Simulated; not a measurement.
# ε₂ of CuGaSe₂ by PBE and r²SCAN

CuGaSe₂ (space group I4̄2d, No. 122), with a = 5.619 Å and c = 11.026 Å. The same cell was run with PBE and r²SCAN on 6 × 6 × 6 k-points, for independent particles. The plot shows ε₂ for a field along the optic axis.

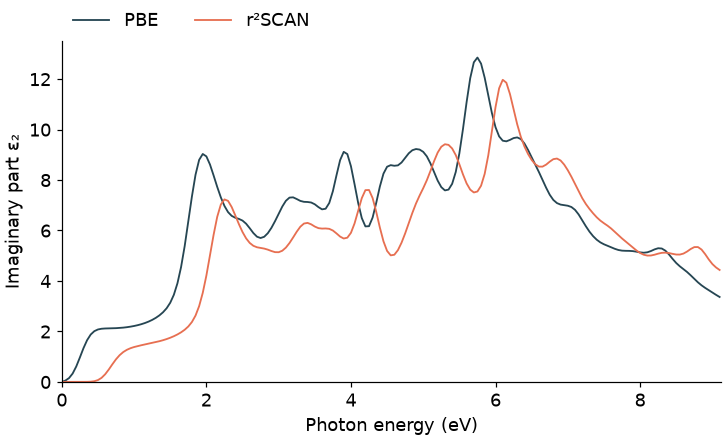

| functional | smallest vertical gap (eV) | ε∞, field along the optic axis |
| --- | --- | --- |
| PBE | 0.23 | 12.55 |
| r²SCAN | 0.63 | 9.42 |

r²SCAN opens the widest vertical gap, 0.63 eV, 0.40 eV more than PBE, and has the lowest ε∞. Moved up by 0.35 eV, the curve of PBE stays within 16 % of the tallest peak from that of r²SCAN. Small bumps can be left over from the k-mesh. Excitons are missing, so measured absorption is stronger near its onset. Local fields are left out. All of these functionals as a rule give too small a gap.

Values given without a source come from calculations.

Run times and hardware (SCF and optical response, GaCuSe2, 8 atoms, k-mesh 6×6×6, dense mesh 6×6×6), all on 4 threads of Intel Xeon Platinum 8488C (Sapphire Rapids), shared host:

| level | cutoff | wall time |
| --- | --- | --- |
| PBE | 420 eV | 5.6 min |
| r2SCAN | 500 eV | 4.3 min |
